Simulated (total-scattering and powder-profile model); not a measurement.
# Reading crystallite size from peak widths: LiMg

LiMg in the hexagonal space group P6̄m2; a = 3.136 Å and c = 15.198 Å (computed by DFT). The lines were simulated for Cu Kα₁ radiation with everything equal but the crystallites: large ones, ones of 100 nm and 50 nm, and ones with a microstrain of 0.4 %. The left panel shows the shape that the simulation gives one line, without its neighbours; the right one shows the widths of all lines.

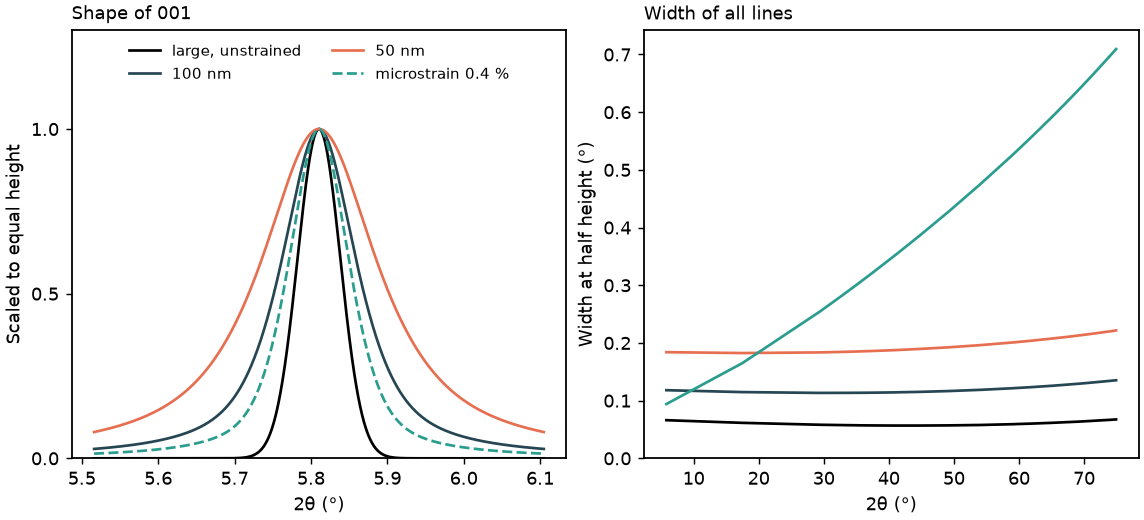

(001) at 5.8° is 0.066° wide for large, unstrained crystallites, which is the instrument's share, and 0.184° for crystallites of 50 nm. Scherrer's formula D = 0.9λ/(β cos θ), with the difference of 0.118° as β, gives 67 nm against the 50 nm put in; the two widths don't simply add, since the instrument's part is Gaussian and that of the size Lorentzian. Microstrain, a spread of the lattice constants, broadens lines by 4ε tan θ and so acts most at high angles (0.094° to 0.709° wide over this range at 0.4 %), while the size broadens them by 1/cos θ, nearly evenly at low angles. That difference tells the two apart. The structure is taken as given: this run doesn't tell whether it is the form that the compound takes at room conditions.
